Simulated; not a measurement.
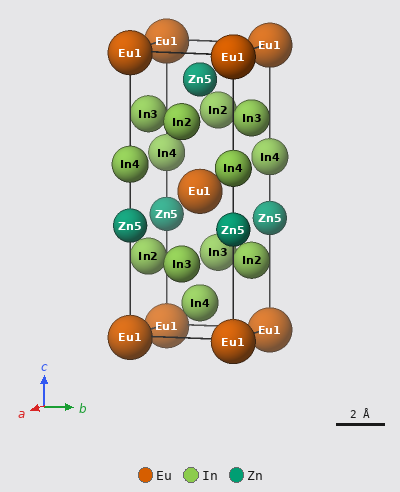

The input geometry (spheres-only view of the cell 2 times as large as that of the calculation, set on its symmetry axes, seen slightly off an axis; atoms are numbered from 1 in the order of the input). An atom can appear more than once, as a periodic image.

## Single-point calculation of EuZnIn3 (part 1 of 3)

EuZnIn3 (I4mm, 5 atoms in the cell), computed with DFT, r2SCAN, plane waves, PAW, spin-polarised.

The structure derives from a Materials Project entry. Some settings of this run were made unusual or wrong on purpose. Figures and captions count atoms from 1; the log counts them from 0 in places.

## Output
```
basis.fft_grid_basis auto: the FFT boxes are laid along the combinations [[1, 0, 1], [0, 1, 1], [0, 0, 1]] of the cell's own vectors, 4.577, 4.577 and 6.812 Å long. The dense box has 36×36×50 points. Along the cell's own vectors, as sized, it would have 50×50×50, 1.93 times as many. Of the 8 symmetry operations that the crystal satisfies within crystal.symmetry.tolerance (time reversal apart; of a slab, those that keep its plane) the dense box along the cell's own vectors carries 8, and the one as laid loses 6 of those. basis.fft_grid_basis: typed keeps the cell's own vectors: state it where this run's energies or levels are differenced outside the engine with another run's, or held beside a run that keeps those vectors.
band count auto-derived: 52, from the close of a first SCF at 46 (N_el = 68.0; filled up to band 34; 46 by the electrons, moments and atoms)
Engine: dft, aarch64-unknown-linux-gnu
Pseudopotentials: kind: paw
Pseudopotential: Eu, paw, valence charge 17, recommended cutoff 500 eV (meta_gga), Eu.paw
Pseudopotential: In, paw, valence charge 13, recommended cutoff 500 eV (meta_gga), In.paw
Pseudopotential: Zn, paw, valence charge 12, recommended cutoff 500 eV (meta_gga), Zn.paw
Functional definition: r2SCAN
  parameter k0 = 0.174
  parameter k1 = 0.065
  parameter a1 = 4.9479
  exchange = r2scan_x(k0 = k0, k1 = k1, a1 = a1)
  correlation = r2scan_c
Crystal: 5 atoms, lattice volume = 125.581 Å³
Basis set: ecut = 500 eV, 3225 PW (Γ), FFT grids on a1+a3, a2+a3, a3, exchange–correlation on 144×144×200 points (64 copies of the dense FFT grid, shifted against one another)
Bands: 46, of which v1, the nominal top of the filled ones, is band 34 counted from 1 (33 counted from 0)
Symmetry: 8 space group operations
Space group: I4mm (ITA 107), of the structure as read, at distance tolerance 5.0e-5 Å
Magnetic group: BNS 107.227 (UNI 887), of the structure as read, at distance tolerance 5.0e-5 Å
k-points: 102 of 1000 (time reversal used)
Non-local potential: Eu, projectors of the file, l = 0: 3, l = 1: 2, l = 2: 2, l = 3: 3
Non-local potential: In, projectors of the file, l = 0: 2, l = 1: 2, l = 2: 2, l = 3: 2
Non-local potential: Zn, projectors of the file, l = 0: 2, l = 1: 2, l = 2: 3, l = 3: 1
PAW form: soft (Blöchl's): semilocal exchange-correlation on the pseudo side does not see the compensation charge
PAW frozen core: Eu, regenerated for the run's functional (the file was generated under x = pbe(κ = 0.804, μ = 0.2195149727645171), c = pbe(β = 0.06672455060314922))
PAW frozen core: In, regenerated for the run's functional (the file was generated under x = pbe(κ = 0.804, μ = 0.2195149727645171), c = pbe(β = 0.06672455060314922))
PAW frozen core: Zn, regenerated for the run's functional (the file was generated under x = pbe(κ = 0.804, μ = 0.2195149727645171), c = pbe(β = 0.06672455060314922))
PAW one-centre angular grid: Eu, 2702 points (default); XC on 160 Gauss nodes
PAW one-centre angular grid: In, 590 points (default); XC on 289 of its mesh's 2783 points in the sphere
PAW one-centre angular grid: Zn, 590 points (default); XC on 261 of its mesh's 2673 points in the sphere
Initial density: superposition of atomic densities (chi_scale 0.1, normalization cell)
Starting moments: Σ|m| = 7.63 μB on 1 of 5 sites
Initial wavefunctions: pseudopotential atomic-orbital guess
Functional: x = r2scan, c = r2scan; τ floored in thin density (d = 2e-4 eV/Å³)
```

Cost: the run behind this (5 atoms in its input) took 2.5 min on 8 threads of Arm Neoverse V1, with a peak memory of 1.7 GiB. The command was `dft run input.yaml --threads 8 --pin off --max-ram 14336MiB --backend cpu --events-out ev --progress --plain --runs-dir out`. The host was shared with other jobs. The program was a development build.
